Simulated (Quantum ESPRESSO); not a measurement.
# Collinear magnetic orders of MnSb with Quantum ESPRESSO

Wanted: the moments of MnSb and the energy of each order that was tried.

Calculated with Quantum ESPRESSO 7.5; LDA; plane waves with GBRV 1.5 LDA potentials, no spin-orbit coupling.

The database entry behind the starting cell differs from later determinations by our own check (a about 0.5 % long), so it need not match the best structure at ambient conditions.

**1. The starting structure**

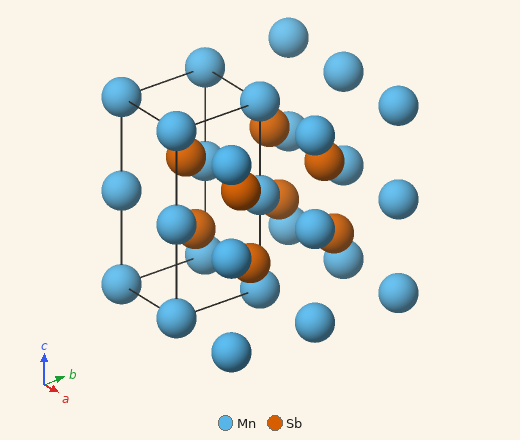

Start, viewed slightly off an axis; manganese blue, antimony orange. 2×2×1 cells are drawn. Some periodic images of atoms are drawn too.

The cell comes from the Crystallography Open Database.

**2. Start 1: ferro ++**

The signs are those of the starting moments on the seeded atoms, the atoms that are given a moment.

The input, pw.in:

```
&CONTROL
  calculation = 'scf'
  prefix = 'pwscf'
  outdir = './tmp'
  pseudo_dir = './pseudo'
  disk_io = 'nowf'
/
&SYSTEM
  ibrav = 0
  nat = 4
  ntyp = 2
  ecutwfc = 40
  ecutrho = 280
  nbnd = 43
  occupations = 'smearing'
  smearing = 'fd'
  degauss = 0.00734986
  nspin = 2
  starting_magnetization(1) = 0.2333
  starting_magnetization(2) = 0
/
&ELECTRONS
  conv_thr = 8d-09
  electron_maxstep = 150
  mixing_beta = 0.3
/
ATOMIC_SPECIES
Mn     54.9380 mn_lda_v1.5.uspp.F.UPF
Sb    121.7600 sb_lda_v1.4.uspp.F.UPF
CELL_PARAMETERS angstrom
   4.1500000000    0.0000000000    0.0000000000
  -2.0750000000    3.5940054257    0.0000000000
   0.0000000000    0.0000000000    5.7800000000
ATOMIC_POSITIONS crystal
Mn      0.0000000000    0.0000000000    0.0000000000
Mn      0.0000000000    0.0000000000    0.5000000000
Sb      0.3333333333    0.6666666667    0.2500000000
Sb      0.6666666667    0.3333333333    0.7500000000
K_POINTS automatic
8 8 8 0 0 0
```

Started as:

```sh
$ OMP_NUM_THREADS=1 mpirun -n 4 pw.x -nk 4 -in pw.in > pw.out
```

Log:

```text
Program PWSCF v.7.5 starts

     Message from routine setup:
     using ibrav=0 with symmetry is DISCOURAGED, use correct ibrav instead

     K-points division:     npool     =       4
     Subspace diagonalization in iterative solution of the eigenvalue problem:

     G-vector sticks info
     --------------------
     sticks:   dense  smooth     PW     G-vecs:    dense   smooth      PW
     Sum        1189     673    199                46007    19843    3223

     Using Slab Decomposition

     bravais-lattice index     =            0
     lattice parameter (alat)  =       7.8424  a.u.
     unit-cell volume          =     581.7699 (a.u.)^3
     number of atoms/cell      =            4
     number of atomic types    =            2
     number of electrons       =        60.00
     number of Kohn-Sham states=           43
     kinetic-energy cutoff     =      40.0000  Ry
     charge density cutoff     =     280.0000  Ry
     scf convergence threshold =      8.0E-09
     mixing beta               =       0.3000
     number of iterations used =            8  plain     mixing
     Exchange-correlation=  SLA  PZ   NOGX NOGC
                           (   1   1   0   0   0   0   0)

     celldm(1)=   7.842363  celldm(2)=   0.000000  celldm(3)=   0.000000
     celldm(4)=   0.000000  celldm(5)=   0.000000  celldm(6)=   0.000000

     crystal axes: (cart. coord. in units of alat)
               a(1) = (   1.000000   0.000000   0.000000 )
               a(2) = (  -0.500000   0.866025   0.000000 )
               a(3) = (   0.000000   0.000000   1.392771 )

     reciprocal axes: (cart. coord. in units 2 pi/alat)
               b(1) = (  1.000000  0.577350 -0.000000 )
               b(2) = (  0.000000  1.154701  0.000000 )
               b(3) = (  0.000000 -0.000000  0.717993 )

     PseudoPot. # 1 for Mn read from file:
     mn_lda_v1.5.uspp.F.UPF
     Pseudo is Ultrasoft + core correction, Zval = 15.0
     Generated by new atomic code, or converted to UPF format
     Using radial grid of  859 points,  6 beta functions with:
                l(1) =   0
                l(2) =   0
                l(3) =   1
                l(4) =   1
                l(5) =   2
                l(6) =   2
     Q(r) pseudized with  8 coefficients,  rinner =    0.950   0.950   0.950
                                                       0.950   0.950

     PseudoPot. # 2 for Sb read from file:
     sb_lda_v1.4.uspp.F.UPF
     Pseudo is Ultrasoft + core correction, Zval = 15.0
     Generated by new atomic code, or converted to UPF format
     Using radial grid of  891 points,  6 beta functions with:
                l(1) =   0
                l(2) =   0
                l(3) =   1
                l(4) =   1
                l(5) =   2
                l(6) =   2
     Q(r) pseudized with  8 coefficients,  rinner =    1.350   1.350   1.350
                                                       1.350   1.350

     atomic species   valence    mass     pseudopotential
     Mn               15.00    54.93800     Mn( 1.00)
     Sb               15.00   121.76000     Sb( 1.00)

     Starting magnetic structure
     atomic species   magnetization
     Mn              0.233
     Sb              0.000

     24 Sym. Ops., with inversion, found (12 have fractional translation)

   Cartesian axes

     site n.     atom                  positions (alat units)
         1        Mn     tau(   1) = (   0.0000000   0.0000000   0.0000000  )
         2        Mn     tau(   2) = (   0.0000000   0.0000000   0.6963855  )
         3        Sb     tau(   3) = (  -0.0000000   0.5773503   0.3481928  )
         4        Sb     tau(   4) = (   0.5000000   0.2886751   1.0445783  )

     number of k points=    50  Fermi-Dirac smearing, width (Ry)=  0.0073
                       cart. coord. in units 2pi/alat
        k(    1) = (   0.0000000   0.0000000   0.0000000), wk =   0.0019531
        k(    2) = (   0.0000000   0.0000000   0.0897491), wk =   0.0039062
        k(    3) = (   0.0000000   0.0000000   0.1794983), wk =   0.0039062
        k(    4) = (   0.0000000   0.0000000   0.2692474), wk =   0.0039062
        k(    5) = (   0.0000000   0.0000000  -0.3589965), wk =   0.0019531
        [... 45 further k-points ...]

     Dense  grid:    46007 G-vectors     FFT dimensions: (  45,  45,  60)

     Smooth grid:    19843 G-vectors     FFT dimensions: (  32,  32,  48)

     Check: negative core charge=   -0.000030
     Generating pointlists ...
     new r_m :   0.2781 (alat units)  2.1811 (a.u.) for type    1
     new r_m :   0.2781 (alat units)  2.1811 (a.u.) for type    2

     Initial potential from superposition of free atoms

     starting charge      56.9998, renormalised to      60.0000
     Starting wfcs are   44 randomized atomic wfcs

     Self-consistent Calculation

     iteration #  1     ecut=    40.00 Ry     beta= 0.30
     Davidson diagonalization with overlap
     ethr =  1.00E-02,  avg # of iterations =  6.0

     total energy              =    -788.32565746 Ry
     estimated scf accuracy    <      11.66635508 Ry

     total magnetization       =     3.91 Bohr mag/cell
     absolute magnetization    =     4.15 Bohr mag/cell

     iteration #  2     ecut=    40.00 Ry     beta= 0.30
     Davidson diagonalization with overlap
     ethr =  1.00E-02,  avg # of iterations =  3.2

     total energy              =    -789.11463024 Ry
     estimated scf accuracy    <      18.65844708 Ry

     total magnetization       =     1.42 Bohr mag/cell
     absolute magnetization    =     1.99 Bohr mag/cell

     iteration #  3     ecut=    40.00 Ry     beta= 0.30
     Davidson diagonalization with overlap
     ethr =  1.00E-02,  avg # of iterations =  2.0

     total energy              =    -791.36358850 Ry
     estimated scf accuracy    <       0.70543570 Ry

     total magnetization       =     5.80 Bohr mag/cell
     absolute magnetization    =     6.22 Bohr mag/cell

     [... further iterations left out ...]

     iteration # 11     ecut=    40.00 Ry     beta= 0.30
     Davidson diagonalization with overlap
     ethr =  3.22E-09,  avg # of iterations =  2.2

     total energy              =    -791.45823988 Ry
     estimated scf accuracy    <       0.00000287 Ry

     total magnetization       =     6.50 Bohr mag/cell
     absolute magnetization    =     7.21 Bohr mag/cell

     iteration # 12     ecut=    40.00 Ry     beta= 0.30
     Davidson diagonalization with overlap
     ethr =  3.22E-09,  avg # of iterations =  2.1

     total energy              =    -791.45824017 Ry
     estimated scf accuracy    <       0.00000002 Ry

     total magnetization       =     6.50 Bohr mag/cell
     absolute magnetization    =     7.21 Bohr mag/cell

     iteration # 13     ecut=    40.00 Ry     beta= 0.30
     Davidson diagonalization with overlap
     ethr =  3.36E-11,  avg # of iterations =  3.4

     total energy              =    -791.45824020 Ry
     estimated scf accuracy    <       0.00000001 Ry

     total magnetization       =     6.50 Bohr mag/cell
     absolute magnetization    =     7.21 Bohr mag/cell

     iteration # 14     ecut=    40.00 Ry     beta= 0.30
     Davidson diagonalization with overlap
     ethr =  1.79E-11,  avg # of iterations =  2.0

     Magnetic moment per site  (integrated on atomic sphere of radius R)
     atom   1 (R=0.278)  charge= 13.7401  magn=  3.2944
     atom   2 (R=0.278)  charge= 13.7401  magn=  3.2944
     atom   3 (R=0.278)  charge= 12.4944  magn= -0.1060
     atom   4 (R=0.278)  charge= 12.4944  magn= -0.1060

     End of self-consistent calculation

     Number of k-points >= 100: set verbosity='high' to print the bands.

     the Fermi energy is    11.7256 ev

!    total energy              =    -791.45824020 Ry
     estimated scf accuracy    <          1.3E-09 Ry
     smearing contrib. (-TS)   =      -0.00650873 Ry
     internal energy E=F+TS    =    -791.45173147 Ry

     The total energy is F=E-TS. E is the sum of the following terms:
     one-electron contribution =    -399.99212473 Ry
     hartree contribution      =     228.74470304 Ry
     xc contribution           =    -139.36333833 Ry
     ewald contribution        =    -480.84097145 Ry

     total magnetization       =     6.50 Bohr mag/cell
     absolute magnetization    =     7.21 Bohr mag/cell

     convergence has been achieved in  14 iterations

=------------------------------------------------------------------------------=
   JOB DONE.
=------------------------------------------------------------------------------=
```

Wall time 39 s (4 MPI ranks of Intel Xeon Platinum 8375C at 2.90GHz (Ice Lake), shared host); peak memory 0.63 GiB.

Spin moment in the atom's sphere by atom:

```
atom  spin moment in the atom's sphere (μB)
 Mn1                                   3.29
 Mn2                                   3.29
 Sb3                                  -0.11
 Sb4                                  -0.11
```

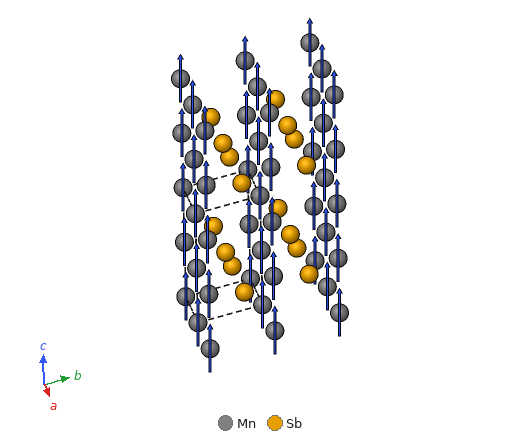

Spin moment in the atom's sphere as arrows, the longest 3.29 μB. Up and down stand for the sign. Arrows give size and sign along the axis of quantisation, drawn up and down the page. 2×2×2 cells are drawn. Some periodic images of atoms are drawn too.

This step gave:

```
smearing term TS       : 0.08856 eV
magnetization          : 6.498 μB
absolute magnetization : 7.206 μB
final state            : ferromagnetic
```

**3. Run 2, typed as antiferro +−**

pw.in, as its differences from that of step 2:

```diff
@@ -10,6 +10,6 @@
   nat = 4
-  ntyp = 2
+  ntyp = 3
   ecutwfc = 40
   ecutrho = 280
-  nbnd = 43
+  nbnd = 39
   occupations = 'smearing'
@@ -19,3 +19,4 @@
   starting_magnetization(1) = 0.2333
-  starting_magnetization(2) = 0
+  starting_magnetization(2) = -0.2333
+  starting_magnetization(3) = 0
 /
@@ -27,3 +28,4 @@
 ATOMIC_SPECIES
-Mn     54.9380 mn_lda_v1.5.uspp.F.UPF
+Mn1    54.9380 mn_lda_v1.5.uspp.F.UPF
+Mn2    54.9380 mn_lda_v1.5.uspp.F.UPF
 Sb    121.7600 sb_lda_v1.4.uspp.F.UPF
@@ -34,4 +36,4 @@
 ATOMIC_POSITIONS crystal
-Mn      0.0000000000    0.0000000000    0.0000000000
-Mn      0.0000000000    0.0000000000    0.5000000000
+Mn1     0.0000000000    0.0000000000    0.0000000000
+Mn2     0.0000000000    0.0000000000    0.5000000000
 Sb      0.3333333333    0.6666666667    0.2500000000
```

Log:

```text
[banner, memory and clock lines left out]
Program PWSCF v.7.5 starts

     Message from routine setup:
     using ibrav=0 with symmetry is DISCOURAGED, use correct ibrav instead

     bravais-lattice index     =            0
     lattice parameter (alat)  =       7.8424  a.u.
     unit-cell volume          =     581.7699 (a.u.)^3
     number of atoms/cell      =            4
     number of atomic types    =            3
     number of electrons       =        60.00
     number of Kohn-Sham states=           39
     kinetic-energy cutoff     =      40.0000  Ry
     charge density cutoff     =     280.0000  Ry
     scf convergence threshold =      8.0E-09
     mixing beta               =       0.3000
     number of iterations used =            8  plain     mixing
     Exchange-correlation=  SLA  PZ   NOGX NOGC
                           (   1   1   0   0   0   0   0)

     celldm(1)=   7.842363  celldm(2)=   0.000000  celldm(3)=   0.000000
     celldm(4)=   0.000000  celldm(5)=   0.000000  celldm(6)=   0.000000

     crystal axes: (cart. coord. in units of alat)
               a(1) = (   1.000000   0.000000   0.000000 )
               a(2) = (  -0.500000   0.866025   0.000000 )
               a(3) = (   0.000000   0.000000   1.392771 )

     reciprocal axes: (cart. coord. in units 2 pi/alat)
               b(1) = (  1.000000  0.577350 -0.000000 )
               b(2) = (  0.000000  1.154701  0.000000 )
               b(3) = (  0.000000 -0.000000  0.717993 )

     PseudoPot. # 1 for Mn read from file:
     mn_lda_v1.5.uspp.F.UPF
     Pseudo is Ultrasoft + core correction, Zval = 15.0

     PseudoPot. # 2 for Mn read from file:
     mn_lda_v1.5.uspp.F.UPF
     Pseudo is Ultrasoft + core correction, Zval = 15.0

     PseudoPot. # 3 for Sb read from file:
     sb_lda_v1.4.uspp.F.UPF
     Pseudo is Ultrasoft + core correction, Zval = 15.0

     atomic species   valence    mass     pseudopotential
     Mn1              15.00    54.93800     Mn( 1.00)
     Mn2              15.00    54.93800     Mn( 1.00)
     Sb               15.00   121.76000     Sb( 1.00)

     Starting magnetic structure
     atomic species   magnetization
     Mn1             0.233
     Mn2            -0.233
     Sb              0.000

     12 Sym. Ops., with inversion, found

   Cartesian axes

     site n.     atom                  positions (alat units)
         1        Mn1    tau(   1) = (   0.0000000   0.0000000   0.0000000  )
         2        Mn2    tau(   2) = (   0.0000000   0.0000000   0.6963855  )
         3        Sb     tau(   3) = (  -0.0000000   0.5773503   0.3481928  )
         4        Sb     tau(   4) = (   0.5000000   0.2886751   1.0445783  )

     number of k points=    65  Fermi-Dirac smearing, width (Ry)=  0.0073
                       cart. coord. in units 2pi/alat
        k(    1) = (   0.0000000   0.0000000   0.0000000), wk =   0.0019531
        k(    2) = (   0.0000000   0.0000000   0.0897491), wk =   0.0039062
        k(    3) = (   0.0000000   0.0000000   0.1794983), wk =   0.0039062
        k(    4) = (   0.0000000   0.0000000   0.2692474), wk =   0.0039062
        k(    5) = (   0.0000000   0.0000000  -0.3589965), wk =   0.0019531
        [... 60 further k-points ...]

     Dense  grid:    46007 G-vectors     FFT dimensions: (  45,  45,  60)

     Smooth grid:    19843 G-vectors     FFT dimensions: (  32,  32,  45)

     Check: negative core charge=   -0.000030
     Generating pointlists ...
     new r_m :   0.2781 (alat units)  2.1811 (a.u.) for type    1
     new r_m :   0.2781 (alat units)  2.1811 (a.u.) for type    2
     new r_m :   0.2781 (alat units)  2.1811 (a.u.) for type    3

     Initial potential from superposition of free atoms

     starting charge      56.9998, renormalised to      60.0000
     Starting wfcs are   44 randomized atomic wfcs

     Self-consistent Calculation

     iteration #  1     ecut=    40.00 Ry     beta= 0.30
     Davidson diagonalization with overlap
     ethr =  1.00E-02,  avg # of iterations =  3.6

     total energy              =    -788.63225638 Ry
     estimated scf accuracy    <      10.98014984 Ry

     total magnetization       =    -0.00 Bohr mag/cell
     absolute magnetization    =     4.31 Bohr mag/cell

     iteration #  2     ecut=    40.00 Ry     beta= 0.30
     Davidson diagonalization with overlap
     ethr =  1.00E-02,  avg # of iterations =  4.0

     total energy              =    -789.28194327 Ry
     estimated scf accuracy    <      16.52241299 Ry

     total magnetization       =     0.01 Bohr mag/cell
     absolute magnetization    =     2.28 Bohr mag/cell

     [... further iterations left out ...]

     iteration # 14     ecut=    40.00 Ry     beta= 0.30
     Davidson diagonalization with overlap
     ethr =  1.95E-10,  avg # of iterations =  3.4

     total energy              =    -791.44387122 Ry
     estimated scf accuracy    <       0.00000005 Ry

     total magnetization       =    -0.00 Bohr mag/cell
     absolute magnetization    =     6.92 Bohr mag/cell

     iteration # 15     ecut=    40.00 Ry     beta= 0.30
     Davidson diagonalization with overlap
     ethr =  7.62E-11,  avg # of iterations =  2.6

     Magnetic moment per site  (integrated on atomic sphere of radius R)
     atom   1 (R=0.278)  charge= 13.7422  magn=  3.2176
     atom   2 (R=0.278)  charge= 13.7422  magn= -3.2177
     atom   3 (R=0.278)  charge= 12.4896  magn= -0.0000
     atom   4 (R=0.278)  charge= 12.4896  magn= -0.0000

     End of self-consistent calculation

     Number of k-points >= 100: set verbosity='high' to print the bands.

     the Fermi energy is    11.7026 ev

!    total energy              =    -791.44387125 Ry
     estimated scf accuracy    <          2.2E-09 Ry
     smearing contrib. (-TS)   =      -0.00998699 Ry
     internal energy E=F+TS    =    -791.43388426 Ry

     The total energy is F=E-TS. E is the sum of the following terms:
     one-electron contribution =    -399.93670548 Ry
     hartree contribution      =     228.68083643 Ry
     xc contribution           =    -139.33704377 Ry
     ewald contribution        =    -480.84097145 Ry

     total magnetization       =    -0.00 Bohr mag/cell
     absolute magnetization    =     6.92 Bohr mag/cell

     convergence has been achieved in  15 iterations
```

Elapsed: 45 s, on 4 MPI ranks; peak memory 0.67 GiB; 3 min of CPU time.

Spin moment in the atom's sphere by atom:

```
atom  spin moment in the atom's sphere (μB)
 Mn1                                   3.22
 Mn2                                  -3.22
 Sb3                                   0.00
 Sb4                                   0.00
```

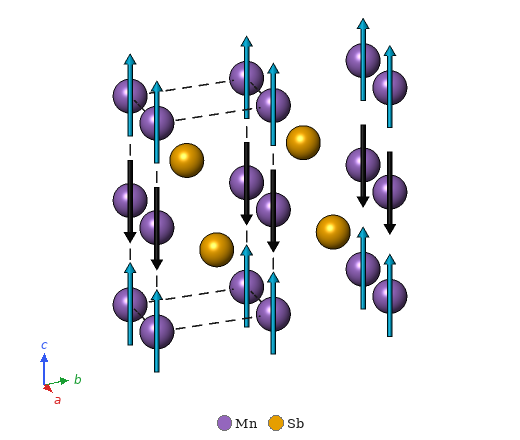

Spin moment in the atom's sphere as arrows, the longest 3.22 μB. Up and down stand for the sign. Arrows give size and sign along the axis of quantisation, drawn up and down the page. The two directions have two colours. 1×2×1 cells are drawn. Some periodic images of atoms are drawn too.

Numbers from this step:

```yaml
smearing_term_ts: 0.1359 eV
magnetization: 0 μB
absolute_magnetization: 6.923 μB
final_state: antiferromagnetic
```

(Continued in part 2 of 2.)

[Logs and program files are shortened in this print: banners, set-up blocks, solver, clock and traceback lines can be left out without a mark of their own.]

[Logs are printed without paths, hosts, clocks, repeated set-up lines and the standing remarks that a program may print on its own settings, such as how far it seeks lower states.]

[Hosts, paths, dates, database ids (printed as entryN), source tags and the programs' standing remarks are cut or masked in the printed files.]

[Where a cell is said to come from a database of computed structures, the database is the Materials Project.]
